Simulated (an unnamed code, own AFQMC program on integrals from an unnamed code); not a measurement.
# CuHO (triplet): AFQMC on the coupled-cluster ladder as a fragment species, def2-TZVP

How near does AFQMC come to the top of the ladder for CuHO (triplet)?

The runs use the unnamed code, Gaussian basis, and an in-house AFQMC program on its integrals; all values are calculated; def2-TZVP, frozen cores.

Plan: PBE (unrestricted); CCSD(T) on UHF; r2SCAN (unrestricted); PBE0 (unrestricted); B3LYP (unrestricted); wB97M-V (unrestricted); B2PLYP (unrestricted); Phaseless AFQMC, CISD trial on UHF.

1 further run of the same task is left out (it didn't finish).

### 1 What is computed

The geometry is a PBE0/def2-SVP stationary point (not a proven minimum).

3 atoms, charge 0, spin multiplicity 3.

Atoms are counted from 1 here; the program's logs count them from 0.

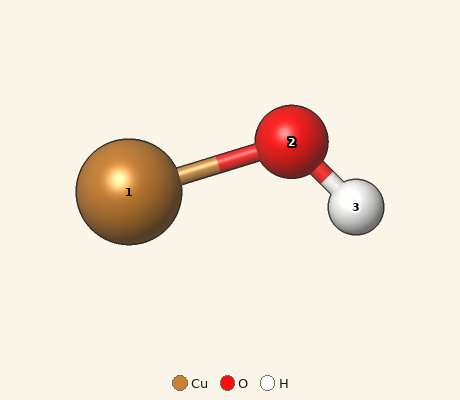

The structure; copper orange, oxygen red, hydrogen white; atoms are numbered from 1 in the order of the file.

### 2 PBE (unrestricted)

Contents of in.yaml:

```yaml
crystal:
  periodic: [false, false, false]
  atoms:
    - {symbol: Cu, position_ang: [0.530446, -0.207343, 0.016650]}
    - {symbol: O, position_ang: [2.153911, -0.951193, 0.154217]}
    - {symbol: H, position_ang: [2.246833, -1.718433, 0.733903]}
basis:
  gaussian: {orbitals: def2-TZVP}
magnetization: {spin_polarized: true, initial_magnetization: 2}
hamiltonian: {xc: {name: PBE}}
output: {orbitals: {seedname: orbitals}}
```

Run with:

```console
$ dft run in.yaml --threads 1 --pin off --events-out ev --progress --plain --max-ram 8192MiB --backend cpu
```

What it wrote:

```text
Functional definition: PBE
  name "PBE"
  cite "Perdew, Burke & Ernzerhof, Phys. Rev. Lett. 77, 3865 (1996) doi:10.1103/PhysRevLett.77.3865"
  parent pbe
  parameter kappa = 0.804
  parameter beta = 0.06672455060314922
  exchange = pbe_x(kappa = kappa, mu = beta*pi^2/3)
  correlation = pbe_c(beta = beta)
648 factors; their error is unknown
mean field evaluation 1: about -46685.3984 eV, gradient 4.9e1 eV
mean field evaluation 2: about -46541.9541 eV, gradient 1.6e2 eV
mean field evaluation 4: about -46691.8219 eV, gradient 3.8e1 eV
mean field evaluation 8: about -46691.8226 eV, gradient 3.8e1 eV
mean field evaluation 16: about -46694.1835 eV, gradient 4.8e-1 eV
mean field evaluation 32: about -46694.2162 eV, gradient 1.3e-5 eV
mean field evaluation 64: about -46694.1025 eV, gradient 7.4e-2 eV
mean field evaluation 96: about -46694.2136 eV, gradient 1.7e-1 eV
mean field evaluation 128: about -46694.2162 eV, gradient 9.7e-6 eV
mean field -46694.21623058 eV, -1715.9807959972 hartree, gradient 9.7e-6 eV, S^2 2.003083; 11 other end points of the search recorded, 0 dependent functions left out
reference -46694.21627694 eV, -1715.9807977011 hartree; 20, 18 occupied and 62, 64 virtual orbitals, 648 factors
Total energy: -46694.21627694 eV, -1715.9807977011 hartree
```

Run time: 15 s. Hardware: 1 thread of AMD EPYC 7R13 (Zen 3), shared host; peak memory 2.7 GiB.

From the report: ⟨S²⟩ of the determinant 2.003 (pure triplet: 2.00).

### 3 CCSD(T) on UHF

Changes to in.yaml since step 2:

```diff
@@ -9,3 +9,2 @@
 magnetization: {spin_polarized: true, initial_magnetization: 2}
-hamiltonian: {xc: {name: PBE}}
-output: {orbitals: {seedname: orbitals}}
+correlation: {method: ccsd_t, electrons: outside_noble_gas, hamiltonian_folder: ham}
```

Run with:

```console
$ dft run in.yaml --threads 1 --pin off --events-out ev --progress --plain --max-ram 24576MiB --backend cuda --devices 0, --max-vram 18GiB
```

What it wrote:

```text
Functional definition: HF
  name "HF"
  cite "Fock, Z. Phys. 61, 126 (1930) doi:10.1007/BF01340294"
  parent pbe
  exchange = exact_x
  correlation = 0
725 factors; integrals over basis functions are off by at most 1.7e-3 eV
mean field evaluation 1: about -46645.2527 eV, gradient 3.9e1 eV
mean field evaluation 2: about -46645.2559 eV, gradient 3.9e1 eV
mean field evaluation 4: about -46648.6931 eV, gradient 3.7e0 eV
mean field evaluation 8: about -46648.8797 eV, gradient 9.1e-1 eV
mean field evaluation 16: about -46650.8171 eV, gradient 1.3e-1 eV
mean field evaluation 32: about -46651.1184 eV, gradient 3.1e-5 eV
mean field evaluation 64: about -46648.8518 eV, gradient 5.7e-4 eV
mean field evaluation 96: about -46648.2745 eV, gradient 3.0e-2 eV
mean field evaluation 128: about -46651.1148 eV, gradient 1.1e-1 eV
mean field evaluation 160: about -46651.0992 eV, gradient 6.8e-1 eV
mean field evaluation 192: about -46648.2746 eV, gradient 1.0e-3 eV
mean field evaluation 224: about -46650.3404 eV, gradient 9.6e-3 eV
mean field evaluation 256: about -46650.3408 eV, gradient 5.5e-4 eV
mean field evaluation 288: about -46647.3491 eV, gradient 8.2e-1 eV
mean field evaluation 320: about -46647.3588 eV, gradient 1.4e-2 eV
mean field evaluation 352: about -46647.2769 eV, gradient 2.9e1 eV
mean field evaluation 384: about -46646.4437 eV, gradient 6.5e0 eV
mean field evaluation 416: about -46647.4717 eV, gradient 3.1e-1 eV
mean field evaluation 448: about -46644.9836 eV, gradient 1.5e1 eV
mean field evaluation 480: about -46645.2219 eV, gradient 6.5e-1 eV
mean field evaluation 512: about -46644.1439 eV, gradient 5.6e0 eV
mean field evaluation 544: about -46644.4819 eV, gradient 6.2e-1 eV
mean field evaluation 576: about -46642.5631 eV, gradient 7.7e0 eV
mean field evaluation 608: about -46647.2875 eV, gradient 1.1e-2 eV
mean field evaluation 640: about -46642.6408 eV, gradient 6.0e-3 eV
mean field evaluation 672: about -46645.4269 eV, gradient 1.2e-2 eV
mean field evaluation 704: about -46650.3408 eV, gradient 3.7e-2 eV
mean field evaluation 736: about -46650.6764 eV, gradient 4.6e-1 eV
mean field evaluation 768: about -46651.1182 eV, gradient 2.1e-2 eV
mean field evaluation 800: about -46647.2875 eV, gradient 1.0e-2 eV
mean field evaluation 832: about -46644.7932 eV, gradient 4.4e0 eV
mean field evaluation 864: about -46643.1363 eV, gradient 4.8e1 eV
mean field evaluation 896: about -46650.8174 eV, gradient 1.3e-3 eV
mean field evaluation 928: about -46645.9347 eV, gradient 1.4e-1 eV
mean field evaluation 960: about -46645.7137 eV, gradient 7.1e-3 eV
mean field evaluation 992: about -46651.1184 eV, gradient 1.0e-3 eV
mean field -46651.11840547 eV, -1714.3969801373 hartree, gradient 1.3e-6 eV, S^2 2.003119; 17 other end points of the search recorded, 0 dependent functions left out
determinant -46651.11840547 eV, -1714.3969801373 hartree, with singles and doubles -46666.07147718 eV, -1714.9464953869 hartree
determinant -46650.81736061 eV, -1714.3859169428 hartree, with singles and doubles -46665.83821182 eV, -1714.9379230433 hartree
determinant -46650.68126763 eV, -1714.3809156181 hartree, with singles and doubles -46665.54823876 eV, -1714.9272667299 hartree
determinant -46650.34082055 eV, -1714.3684044186 hartree, with singles and doubles -46665.19709012 eV, -1714.9143622552 hartree
determinant -46650.34029511 eV, -1714.3683851089 hartree, with singles and doubles -46665.19607917 eV, -1714.9143251034 hartree
determinant -46648.85181522 eV, -1714.3136844819 hartree, with singles and doubles -46665.52954890 eV, -1714.9265798900 hartree
determinant -46648.27458121 eV, -1714.2924715234 hartree, with singles and doubles -46664.80952317 eV, -1714.9001194324 hartree
determinant -46651.11840547 eV, -1714.3969801373 hartree, with singles and doubles -46666.08418429 eV, -1714.9469623648 hartree
determinant -46650.81736061 eV, -1714.3859169428 hartree, with singles and doubles -46665.85177844 eV, -1714.9384216074 hartree
determinant -46650.68126763 eV, -1714.3809156181 hartree, with singles and doubles -46665.55315958 eV, -1714.9274475664 hartree
determinant -46650.34082055 eV, -1714.3684044186 hartree, with singles and doubles -46665.19976997 eV, -1714.9144607379 hartree
determinant -46650.34029511 eV, -1714.3683851089 hartree, with singles and doubles -46665.19892520 eV, -1714.9144296933 hartree
determinant -46648.85181522 eV, -1714.3136844819 hartree, with singles and doubles -46665.49936203 eV, -1714.9254705429 hartree
determinant -46651.11840547 eV, -1714.3969801373 hartree, with singles and doubles -46666.12156216 eV, -1714.9483359763 hartree
determinant -46650.81736061 eV, -1714.3859169428 hartree, with singles and doubles -46665.91510234 eV, -1714.9407487177 hartree
determinant -46650.68126763 eV, -1714.3809156181 hartree, with singles and doubles -46665.55487753 eV, -1714.9275107002 hartree
10 core orbitals not correlated: weight in the atoms' cores, before any rotation towards them, 1.000 or more for the frozen orbitals, at most 0.000 for the correlated occupied ones
reference -46651.11840547 eV, -1714.3969801373 hartree; 10, 8 occupied and 62, 64 virtual orbitals, 725 factors
second order -15.37189392 eV of doubles, -0.00000000 eV of singles
cycle   1  -15.00316295 eV  change   -6.3e-6 eV  update   6.8e-6
perturbative correction -0.44499499 eV, -0.0163532644 hartree
Total energy: -46666.56656341 eV, -1714.9646894705 hartree
```

It took 25 s on 1 × NVIDIA H100 80GB HBM3 with 1 thread of AMD EPYC 7R13 (Zen 3), shared host; peak host memory 2.7 GiB.

From the report: ⟨S²⟩ of the determinant 2.003 (pure triplet: 2.00); correlation -15.4482 eV; T1 0.040; largest double amplitude 0.03.

This run also writes the integrals to the folder ham.

### 4 r2SCAN (unrestricted)

Changes to in.yaml since step 3:

```diff
@@ -9,2 +9,2 @@
 magnetization: {spin_polarized: true, initial_magnetization: 2}
-correlation: {method: ccsd_t, electrons: outside_noble_gas, hamiltonian_folder: ham}
+hamiltonian: {xc: {name: r2SCAN}}
```

Run with:

```console
$ dft run in.yaml --threads 1 --pin off --events-out ev --progress --plain --max-ram 8192MiB --backend cpu
```

What it wrote:

```text
Functional definition: r2SCAN
  name "r2SCAN"
  cite "Furness, Kaplan, Ning, Perdew & Sun, J. Phys. Chem. Lett. 11, 8208 (2020) doi:10.1021/acs.jpclett.0c02405"
  cite "Furness, Kaplan, Ning, Perdew & Sun, J. Phys. Chem. Lett. 11, 9248 (2020) doi:10.1021/acs.jpclett.0c03077"
  parent r2scan
  parameter k0 = 0.174
  parameter k1 = 0.065
  parameter a1 = 4.9479
  exchange = r2scan_x(k0 = k0, k1 = k1, a1 = a1)
  correlation = r2scan_c
648 factors; their error is unknown
mean field evaluation 1: about -46694.3696 eV, gradient 4.5e1 eV
mean field evaluation 2: about -46577.4537 eV, gradient 1.4e2 eV
mean field evaluation 4: about -46700.5455 eV, gradient 2.6e1 eV
mean field evaluation 8: about -46701.6548 eV, gradient 1.7e-1 eV
mean field evaluation 16: about -46701.6266 eV, gradient 1.1e-3 eV
mean field evaluation 32: about -46701.6407 eV, gradient 2.2e-3 eV
mean field evaluation 64: about -46701.6346 eV, gradient 1.4e-5 eV
mean field evaluation 96: about -46701.6118 eV, gradient 6.6e-1 eV
mean field evaluation 128: about -46701.6265 eV, gradient 6.3e-2 eV
mean field evaluation 160: about -46701.3134 eV, gradient 3.5e0 eV
mean field -46701.64072188 eV, -1716.2536410200 hartree, gradient 4.1e-6 eV, S^2 2.005488; 13 other end points of the search recorded, 0 dependent functions left out
reference -46701.64074339 eV, -1716.2536418106 hartree; 20, 18 occupied and 62, 64 virtual orbitals, 648 factors
Total energy: -46701.64074339 eV, -1716.2536418106 hartree
```

It took 38 s on 1 thread of AMD EPYC 7R13 (Zen 3), shared host; peak memory 2.7 GiB.

From the report: ⟨S²⟩ of the determinant 2.005 (pure triplet: 2.00).

### 5 PBE0 (unrestricted)

Changes to in.yaml since step 4:

```diff
@@ -9,2 +9,3 @@
 magnetization: {spin_polarized: true, initial_magnetization: 2}
-hamiltonian: {xc: {name: r2SCAN}}
+hamiltonian: {xc: {name: PBE0}}
+output: {orbitals: {seedname: orbitals}}
```

The command is unchanged.

What it wrote:

```text
Functional definition: PBE0
  name "PBE0"
  cite "Adamo & Barone, J. Chem. Phys. 110, 6158 (1999) doi:10.1063/1.478522"
  cite "Perdew, Burke & Ernzerhof, Phys. Rev. Lett. 77, 3865 (1996) doi:10.1103/PhysRevLett.77.3865"
  parent pbe
  parameter a = 0.25
  parameter kappa = 0.804
  parameter beta = 0.06672455060314922
  exchange = (1 - a)*pbe_x(kappa = kappa, mu = beta*pi^2/3) + a*exact_x
  correlation = pbe_c(beta = beta)
737 factors; their error is unknown
mean field evaluation 1: about -46688.5350 eV, gradient 4.0e1 eV
mean field evaluation 2: about -46639.5781 eV, gradient 1.1e2 eV
mean field evaluation 4: about -46693.6228 eV, gradient 9.2e0 eV
mean field evaluation 8: about -46693.9238 eV, gradient 2.2e-1 eV
mean field evaluation 16: about -46693.9703 eV, gradient 3.1e-3 eV
mean field evaluation 32: about -46693.9385 eV, gradient 1.7e-1 eV
mean field -46693.97031953 eV, -1715.9717589327 hartree, gradient 6.9e-6 eV, S^2 2.003023; 5 other end points of the search recorded, 0 dependent functions left out
reference -46693.97035507 eV, -1715.9717602391 hartree; 20, 18 occupied and 62, 64 virtual orbitals, 737 factors
Total energy: -46693.97035507 eV, -1715.9717602391 hartree
```

It took 7.5 s on 1 thread of AMD EPYC 7R13 (Zen 3), shared host; peak memory 2.7 GiB.

From the report: ⟨S²⟩ of the determinant 2.003 (pure triplet: 2.00).

[end of part 1 of 2]
